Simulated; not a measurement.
# The complex V_Cl-H in ThCl4 (I4_1/amd) at charge 0, part 2 of 2

Wanted: the geometry of V_Cl-H at charge 0 in ThCl4 (I4_1/amd), and the states that it brings. We take a cell of 40 host atoms with 1 Cl taken out and 1 H put in.

Plane-wave PAW DFT, PBEsol; relaxation and single points of a defect supercell.

So far: The structure; Geometry, PBEsol.

### 2. Geometry, PBEsol (continued)

Level of this step: plane-wave PAW DFT, PBEsol; relaxation of all atoms of a defect supercell.

Step by step (22 of 24):

```
step  energy less that of the first step (eV)  largest force component (eV/Å)
   1                                   0.0000                          5.6467
   2                                  -1.2482                          1.4412
   3                                  -1.6948                          0.4887
   4                                  -1.8762                          0.3159
   5                                  -1.9447                          0.2489
   6                                  -1.9718                          0.0784
   8                                  -1.9897                          0.0658
   9                                  -1.9933                          0.0456
  10                                  -1.9960                          0.0361
  11                                  -2.0018                          0.0357
  12                                  -2.0105                          0.0551
  13                                  -2.0217                          0.0869
  14                                  -2.0345                          0.1045
  15                                  -2.0494                          0.0987
  16                                  -2.0623                          0.0470
  17                                  -2.0625                          0.0680
  19                                  -2.0675                          0.0446
  20                                  -2.0681                          0.0235
  21                                  -2.0683                          0.0238
  22                                  -2.0684                          0.0390
  23                                  -2.0695                          0.0121
  24                                  -2.0695                          0.0121
```

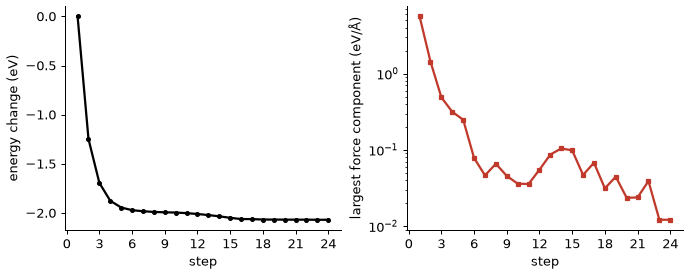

Energy and largest force along the relaxation.

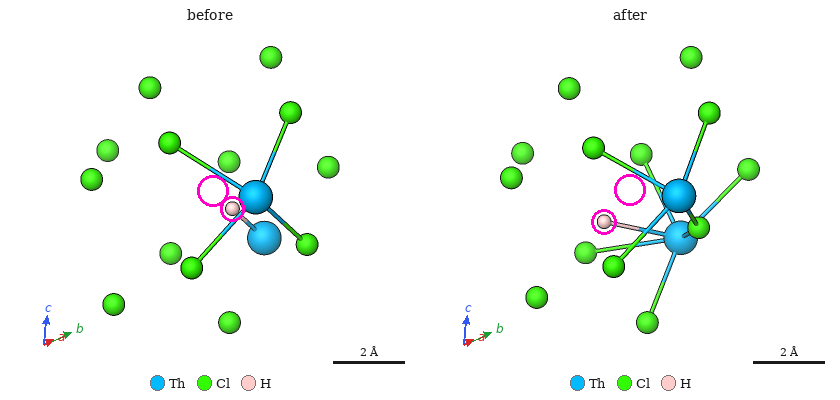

Before and after: the atoms that start within 5 Å of the centre. H40, which moves most, is ringed if it is among them. A ring with no atom in it marks the empty centre. Bonds to atoms that aren't drawn are left out.

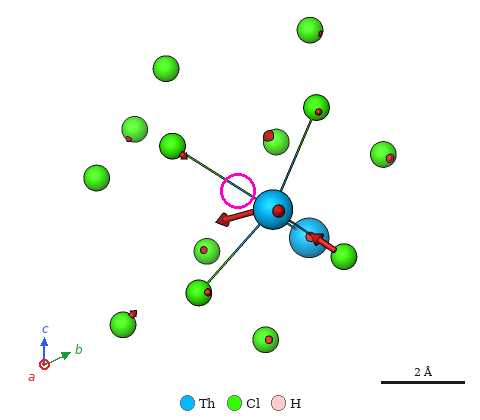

Displacements in the relaxation from the typed sites near the centre, scaled, the mean shift taken out; the longest in the cell stands for 1.45 Å. A ring marks the centre wherever it is empty. Bonds to atoms that aren't drawn are left out. H lies hidden behind other atoms in this view.

The atoms that moved most (Å, from the sites as typed, ahead of the random displacement, the mean shift of all atoms taken out):

```csv
atom,dx,dy,dz,length
H40,-0.903,-0.103,-1.130,1.450
Cl23,0.035,0.306,-0.829,0.885
Th4,0.023,0.284,0.359,0.459
Cl24,0.372,0.215,0.148,0.454
Cl12,0.018,0.410,0.014,0.410
Cl16,-0.010,0.170,0.221,0.279
Th7,0.027,-0.218,-0.161,0.272
Cl31,0.061,-0.196,0.174,0.270
```

The relaxed structure:

```xyz
40
Lattice="0.0000 8.4476 7.4971 8.4476 0.0000 7.4971 8.4476 8.4476 0.0000" Properties=species:S:1:pos:R:3 pbc="T T T"
Th   12.6931    8.4230    5.6700
Th    8.4763    4.2243    9.4316
Th    4.1752    8.4281    5.6155
Th    8.4675   12.9545    9.7312
Th    0.0127   -0.0228    0.0235
Th    4.2205    4.2039    3.8331
Th    8.4714    8.2288    7.3369
Th   12.7166   12.6716   11.2963
Cl    8.3826    2.6052    6.9864
Cl    4.2254    6.8610    3.2329
Cl   12.5102   15.3443   10.7617
Cl   10.0294    8.8562    5.0893
Cl    5.8083    4.3056    8.8752
Cl    9.9686    8.3535   12.5741
Cl    5.8573   12.7175    8.9835
Cl    6.8681    4.3926    4.5184
Cl   11.1135    8.2028    8.0226
Cl   15.3792   12.6709   11.8605
Cl    2.6788    8.6494    8.0388
Cl   12.7570    5.7475    6.2121
Cl    8.3164   10.0528    2.4530
Cl    4.0840    5.7880    6.2334
Cl    8.4798   10.3194    9.0906
Cl    8.8168    7.0945    2.5709
Cl   12.6877   11.0783    6.2597
Cl    8.4108    6.9345    9.8644
Cl    4.4701   11.0644    6.1998
Cl   14.2631    8.4034    8.1011
Cl    1.5532    4.1971    4.3728
Cl    5.8193    8.2746    7.9608
Cl   10.0732   12.4740   11.9686
Cl    4.4185    1.5600    3.2569
Cl    8.6450    5.6326    6.9079
Cl   12.5660   10.0139   10.7101
Cl    8.4052   14.1093    7.1675
Cl   11.1395    4.1359    8.8896
Cl    6.8736    8.3396    4.9379
Cl   11.0683   12.7504    8.9456
Cl    6.8979    8.3795   12.6004
H     7.5420    9.9907    6.0253
```

The largest force component ends at 0.0121 eV/Å, within the tolerance of 0.02 eV/Å. The energy fell by 2.07 eV, counted from the randomly displaced start.

The atoms nearest to the centre after the run:

```
atom  distance (Å)
 H40         1.707
Cl23         2.281
 Th7         2.902
Cl35         3.013
Cl12         3.319
 Th4         3.341
Cl29         3.379
Cl18         3.382
```

Neighbours of the added atoms: H40: Cl37 2.09, Th7 2.38, Cl12 2.89 Å.

### 3. Single point

Defect states can disperse in a cell of this size, so the energy is taken again at a 2×2×2 shifted mesh, on the relaxed structure. This run also reports how far each state near the gap is spread, and the spin density at the nuclei.

The sampling is now a 2×2×2 shifted mesh.

q0_M2.point/input.yaml reads:

```yaml
crystal:
  checkpoint: "../q0_M2.relax.run"
  host: checkpoint
basis:
  ecutwfc: 420
  xc_grid: 2
hamiltonian:
  xc: pbesol
kpoints:
  mp_grid: { grid: [2, 2, 2], shift: [0.5, 0.5, 0.5] }
magnetization:
  spin_polarized: true
  initial_magnetization: 2
  spin_locking: { lock_magnetization: hard }
scf:
  occupations: { method: fermi_dirac, width: 0.01 }
  max_iter: 100
output:
  forces: true
  eigenvalues: true
  charged_corrections:
    epsilon: [4.06, 4.06, 3.65]
    static_epsilon: [11.69, 11.69, 6.61]
    defect_position: [0.620679, 0.30619, 0.69381]
  eigenstates: { localisation: true }
  populations: true
  efg: {}
  band_densities: [{ bands: [v1, v1] }, { bands: [c1, c1] }]
  write_density: true
  write_potential: true
  volumetric_format: npy
checkpoint:
  read: "../q0_M2.relax.run"
  write: "../q0_M2.point.run"
  compress: false
  write_wavefunctions: false
  write_every: 100000
```

Launch:

```console
> dft run input.yaml --threads 4 --pin off --max-ram 7536MiB --backend cpu --events-out ev --progress --plain --runs-dir out
```

Numbers of over 12 decimals in the logs are rounded to 6 here.

Output:

```text
[...]
crystal.checkpoint: the structure is that of <dir>, a `relax` run, at its step 24: its result, under pbesol at a charge of 0 e; 40 atoms read, 0 with a starting moment; crystal.structure_sha256 for this input is
Th: projections on atomic orbitals take those of the free atom [Xe 4f14 5d10] 5f0 6s2 6p6 6d2 7s2, of charge +0.00 (hamiltonian.pseudopotentials.projection_atoms); [...]
Th: output.efg is read without spin–orbit coupling, which moves field gradients at and beside such atoms by some per cent and up to a factor of two; PAW files take it under magnetization.noncollinear and magnetization.spin_orbit
[...]
Crystal: 40 atoms, lattice volume = 1070.020 Å³
Basis set: ecut = 420 eV, 20853 PW (Γ), exchange–correlation on 160×160×160 points (8 copies of the dense FFT grid, shifted against one another)
Bands: 198, of which v1, the nominal top of the filled ones, is band 157 counted from 1 (156 counted from 0)
Symmetry: 1 space group operations
[...]
k-points: 4 of 8 (time reversal used)
[...]
Starting moments: Σ|m| = 2 μB on 40 of 40 sites; this step starts from the density that it was given
[...]
SCF iter   1: F=—  HF=-137430.357754 eV  |F-HF|=—  |Δ(HF+E_count)|=         —  Δρ=1.42e-3 (↑1.42e-3 ↓5.57e-5)  dr2=2.69e-2  dr2_m=4.93e-3  M=2.000 μB ∫|m|=2.090 μB  β_m=0.30  ethr=9.81e-6  ⟨swp⟩=3.4  Hψ=9980  notcnv=0
[...]
spin=Collinear: Kerker preconditioning applied to the charge; magnetization (m = ρ↑ − ρ↓) channel mixes plain (no charge-response kernel on spin).
SCF iter   2: F=—  HF=-137430.357043 eV  |F-HF|=—  |Δ(HF+E_count)|=   7.11e-4  Δρ=7.55e-4 (↑7.55e-4 ↓5.83e-5)  dr2=5.88e-3  dr2_m=1.42e-3  M=2.000 μB ∫|m|=2.087 μB  β_m=0.39  ethr=8.56e-6  ⟨swp⟩=7.1  Hψ=2877  notcnv=0  defer=3
[...]
SCF iter  16: F=-137430.358825 eV  HF=-137430.358825 eV  |F-HF|=4.57e-9  |Δ(HF+E_count)|=   1.23e-8  Δρ=4.30e-7 (↑4.30e-7 ↓1.88e-7)  dr2=1.27e-8  dr2_m=4.04e-10  M=2.000 μB ∫|m|=2.085 μB  ethr=1.25e-11  ⟨swp⟩=8.4  Hψ=8685  notcnv=0
SCF 1 converged in 16 iterations: F = -137430.358825 eV  dr2 = 1.27e-8
[...]
SCF converged after 16 iterations
Stability checked in part: among states of this total moment the steps that led to this state did not find it unstable. No probe was made; neither looks for a lower state of another moment (fixed_total_moment; see scf.lower_state_search)
Magnetization: 2.0000 μB (158.0000 up, 156.0000 down)
Absolute magnetization: 2.0832 μB (∫|ρ↑−ρ↓|, with the PAW one-centre terms)
[...]
Per-site moments (μB) at R_I (Å): [(0.066861, 1.118963), (0.068711, 1.103345), (0.062906, 1.117617), [... 37 left out ...]
Free energy (F): -137430.358825 eV
[...]
Internal energy: -137430.347089 eV  (E = F + TS)
E sigma→0 (E₀):  -137430.352957 eV
Entropy (-TS):   -0.011736 eV (-0.293 meV/atom)
Fermi energy:    7.022466 (↑ 7.896317, ↓ 5.009360) eV
[...]
--- Forces (eV/Å), atoms counted from 1 ---
  atom   1  Th     0.01466871     0.03134031     0.00907397
  atom   2  Th    -0.02403964     0.01125703    -0.00315724
  [... 1 atom left out ...]
  atom   4  Th    -0.00184709    -0.05673150    -0.04476917
  [... 2 atoms left out ...]
  atom   7  Th     0.00912183     0.01733364    -0.00429129
  [... 4 atoms left out ...]
  atom  12  Cl     0.00661295     0.00210869     0.01445270
  [... 2 atoms left out ...]
  atom  15  Cl    -0.00112564     0.00960736     0.00846037
  [... 2 atoms left out ...]
  atom  18  Cl    -0.01038007    -0.00036240    -0.01234799
  [... 4 atoms left out ...]
  atom  23  Cl     0.00791547     0.01185411     0.01040370
  [... 5 atoms left out ...]
  atom  29  Cl     0.01321249    -0.00091074    -0.00503324
  [... 5 atoms left out ...]
  atom  35  Cl    -0.00428809     0.01763178     0.00446955
  [... 2 atoms left out ...]
  atom  38  Cl     0.00846079    -0.00164979     0.01052496
  [... 1 atom left out ...]
  atom  40  H     -0.00024019     0.00297417     0.00199349
  max |Σ_I F_I| component: 2.74e-5 eV/Å
--- PAW observables at the nuclei: V_zz in 10²¹ V/m², potentials from the cell's mean, atoms counted from 1 ---
  [... 6 lines on atoms farther from the defect left out ...]
  atom   4  Th V_zz =   -14.722615   η = 0.5868   by run symmetry: allowed
            electrostatic potential = -20409.204439 V   contact ρ = 31035239.386707 e/Å³   contact ρ_s (e/Å³): all electrons -0.191137, valence +1.360634
  [... 4 lines on atoms farther from the defect left out ...]
  atom   7  Th V_zz =   -12.746637   η = 0.6353   by run symmetry: allowed
[...]
atom  12  Cl V_zz =    +4.962145   η = 0.4950   by run symmetry: allowed
[...]
atom  15  Cl V_zz =    +5.128372   η = 0.4002   by run symmetry: allowed
[...]
atom  18  Cl V_zz =    +4.906442   η = 0.2003   by run symmetry: allowed
[...]
atom  23  Cl V_zz =    +6.577912   η = 0.5422   by run symmetry: allowed
[...]
atom  29  Cl V_zz =    +5.073617   η = 0.2254   by run symmetry: allowed
[...]
atom  35  Cl V_zz =    +5.207967   η = 0.7813   by run symmetry: allowed
[...]
atom  38  Cl V_zz =    +5.351861   η = 0.5603   by run symmetry: allowed
[...]
atom  40  H  V_zz =    +0.302573   η = 0.2361   by run symmetry: allowed
[...]
--- Band table (eV; the first three rows and the last of 8) ---
[...]
[... further k-points left out ...]
--- Löwdin populations: 40 sites ---
  site symbol       q [e]    m [muB]
     0     Th     11.2461     0.0976
     1     Th     11.2388     0.0980
  [... 1 atom left out ...]
     3     Th     11.2703     0.2139
  [... 2 atoms left out ...]
     6     Th     11.3204     0.3360
  [... 4 atoms left out ...]
    11     Cl      7.1620     0.0071
  [... 2 atoms left out ...]
    14     Cl      7.1647    -0.0019
  [... 2 atoms left out ...]
    17     Cl      7.1707     0.0027
  [... 4 atoms left out ...]
    22     Cl      7.1272     0.0014
  [... 5 atoms left out ...]
    28     Cl      7.1711    -0.0010
  [... 5 atoms left out ...]
    34     Cl      7.1774    -0.0009
  [... 2 atoms left out ...]
    37     Cl      7.1680    -0.0021
  [... 1 atom left out ...]
    39      H      0.9607     0.5921
  spilling = 0.003335 (of n_electrons = 314.000000)
--- Band densities, each state counted as filled ---
  window                                       electrons  max residual (eV)  cut levels
  bands: [v1, v1]                    1.000000 + 1.000000             6.2e-5           0
  bands: [c1, c1]                    1.000000 + 1.000000             7.6e-5           0
```

Elapsed: 3.1 min, on 4 threads of Arm Neoverse V1, shared host; peak memory 4.3 GiB; 12 min of CPU time.

Under PBEsol at a 2×2×2 shifted mesh the largest force component on this structure is 0.06 eV/Å.

States next to the filling edge at the first k-point, on the run's own zero (eigenstates.tsv). The participation number counts the atoms that a state is spread over, of 40; bands count from 0.

| spin | band | energy (eV) | occupation | participation | largest share on | share |
| --- | --- | --- | --- | --- | --- | --- |
| down | 150 | 3.564 | 1.00 | 21.0 | Cl21 | 0.09 |
| down | 151 | 3.596 | 1.00 | 27.6 | Cl21 | 0.06 |
| down | 152 | 3.634 | 1.00 | 25.4 | Cl38 | 0.07 |
| down | 153 | 3.662 | 1.00 | 26.6 | Cl36 | 0.06 |
| down | 154 | 3.673 | 1.00 | 17.5 | Cl32 | 0.10 |
| down | 155 | 3.872 | 1.00 | 24.8 | Cl9 | 0.08 |
| down | 156 | 6.153 | 0.00 | 2.8 | H40 | 0.55 |
| down | 157 | 7.976 | 0.00 | 11.5 | Th5 | 0.16 |
| down | 158 | 7.987 | 0.00 | 10.2 | Th3 | 0.16 |
| down | 159 | 7.999 | 0.00 | 10.2 | Th5 | 0.18 |
| down | 160 | 8.007 | 0.00 | 10.5 | Th2 | 0.15 |
| up | 152 | 3.626 | 1.00 | 25.7 | Cl38 | 0.07 |
| up | 153 | 3.655 | 1.00 | 25.7 | Cl36 | 0.07 |
| up | 154 | 3.668 | 1.00 | 15.8 | Cl32 | 0.11 |
| up | 155 | 3.866 | 1.00 | 24.5 | Cl9 | 0.08 |
| up | 156 | 4.431 | 1.00 | 3.4 | H40 | 0.44 |
| up | 157 | 7.878 | 0.86 | 12.8 | Th4 | 0.13 |
| up | 158 | 7.921 | 0.08 | 7.4 | Th5 | 0.25 |
| up | 159 | 7.934 | 0.02 | 10.9 | Th5 | 0.16 |
| up | 160 | 7.952 | 0.00 | 10.7 | Th3 | 0.16 |
| up | 161 | 7.957 | 0.00 | 11.4 | Th2 | 0.13 |
| up | 162 | 7.979 | 0.00 | 9.3 | Th2 | 0.18 |

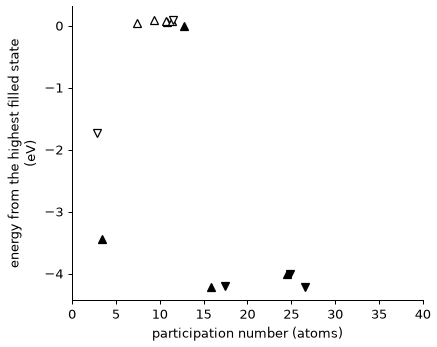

States next to the filling edge at the first k-point: energy against spread. Filled marks are occupied, open marks empty; triangles up and down are the spins.

Valence electrons by atom (Löwdin), nearest atoms first, with the excess over far atoms of the same element, which can also hold differences between inequivalent host sites (the log counts sites from 0):

```csv
atom,distance from the centre (Å),electrons,excess
H40,1.71,0.961,-
Cl23,2.28,7.127,-0.031
Th7,2.90,11.320,0.077
Cl35,3.01,7.177,0.019
Cl12,3.32,7.162,0.004
Th4,3.34,11.270,0.027
Cl29,3.38,7.171,0.013
Cl18,3.38,7.171,0.013
```

The largest moments in the atoms' spheres: H40 0.49, Th7 0.14, Cl37 0.12, Th4 0.11, Th5 0.09, Th6 0.07 μB.

Contact couplings A = (2/3) μ0 ge μB gN μN ρs / (2S h), for each element's most abundant magnetic isotope:

```
atom  isotope  distance from the centre (Å)  contact spin density (e/Å³)  A (MHz)
 H40       1H                          1.71                         1.55    512.5
Cl37     35Cl                          3.76                        0.839     27.3
 Th7    229Th                          2.90                         1.15     12.3
 Th5    229Th                          5.80                        0.269      2.9
 Th4    229Th                          3.34                       -0.191     -2.0
 Th2    229Th                          5.25                        0.175      1.9
Cl23     35Cl                          2.28                      -0.0532     -1.7
 Th6    229Th                          5.47                        0.146      1.6
Cl18     35Cl                          3.38                       0.0438      1.4
 Th1    229Th                          5.18                        0.115      1.2
```

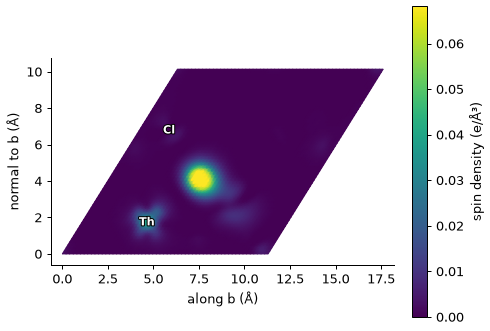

Spin density in the bc plane at fractional x = 0.621, through the centre, with atoms of Th and Cl within 0.45 Å of it.

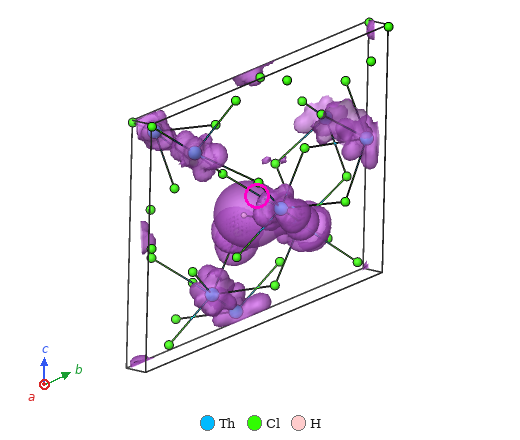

Surface of spin density = 0.0085 e/Å³, which holds about 70 % of the integral of its size. A ring marks the centre wherever it is empty. Bonds to atoms that aren't drawn are left out.

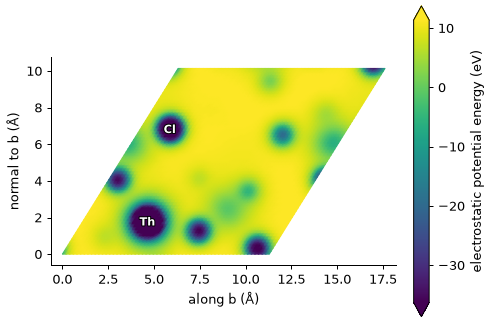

Electrostatic potential energy in the bc plane at fractional x = 0.621, through the centre, with atoms of Th and Cl within 0.45 Å of it. With pseudopotentials it is smooth inside the atoms' cores, unlike the true potential.

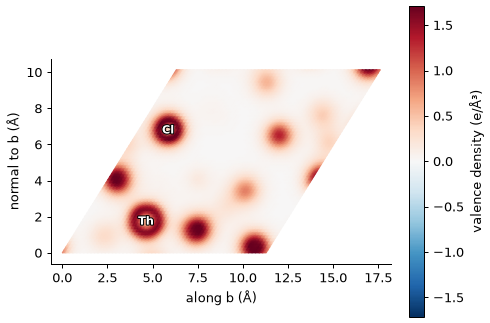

Valence density in the bc plane at fractional x = 0.621, through the centre, with atoms of Th and Cl within 0.45 Å of it. It is the smooth field of the valence electrons, not physical close to the nuclei.

From the caveats of place-levels on the PBEsol run of this state at a 2×2×2 shifted mesh, each cut to its opening words:

- charge 0 (2 μB): its displacements don't fall off away from the defect: farther atoms stand 0.103 Å off the host's places
- charge 0 (2 μB): its moments are held at its close (magnetization.spin_locking), by a field of 0.872 eV a Bohr magneton, and its energy and levels are of the state that this [...]

### 4. Summary of results

```yaml
charge: 0
total_moment: 2.00 μB, locked in the input
energy_over_the_lowest_state_of_this_charge_uncorrected: 3.08 eV
energy_gained_in_the_first_finished_relaxation_of_this_state_as_set_up: 2.07 eV, from the start as set up
largest_displacement_from_the_places_given_at_the_start: 1.45 Å
atoms_nearest_to_the_centre: H 1.71, Cl 2.28, Th 2.90, Cl 3.01, Cl 3.32, Th 3.34, Cl 3.38, Cl 3.38 Å
states_at_the_filling_edge: filled in part
largest_moment_in_an_atom_s_sphere: 0.49 μB on H40
```

What this shows: At charge 0 the cell relaxes by 2.07 eV from its start (a figure that depends in part on that start) in its first finished relaxation; after the last one (PBEsol) atoms stand up to 1.45 Å from the places given at the start. place-levels (PBEsol) holds charge 0 at 0 μB (lowest) and 2 μB (3.08 eV over the lowest), and puts (+1/0) at 0.54 eV above the valence top, with a gap of 3.72 eV. Another run of this charge, with another spin or start, lies 3.08 eV lower under PBEsol at a 2×2×2 shifted mesh, so this is not the ground state. The energy fell by 2.069 eV from the randomly displaced start; against the sites as typed, H40 ends farthest off, by 1.45 Å, once the mean shift is taken out. Under PBEsol at a 2×2×2 shifted mesh, some levels at the filling edge are filled in part, under a smearing of 0.01 eV. What this leaves open: PBEsol makes the gap too small and tends to spread out bound carriers; spin–orbit coupling, which can matter with heavy atoms, is left out.

[Logs are printed without paths, hosts, clocks, repeated set-up lines and the standing remarks that a program may print on its own settings, such as how far it seeks lower states.]

[Hosts, paths, dates, database ids (printed as entryN), source tags and the programs' standing remarks are cut or masked in the printed files.]

[A defect's name tells the site on which it was built; relaxed atoms can leave that site.]

[For some hosts the program warned that the k-mesh of the response run may be too coarse for force constants and the static dielectric constant; such warnings are not shown here.]
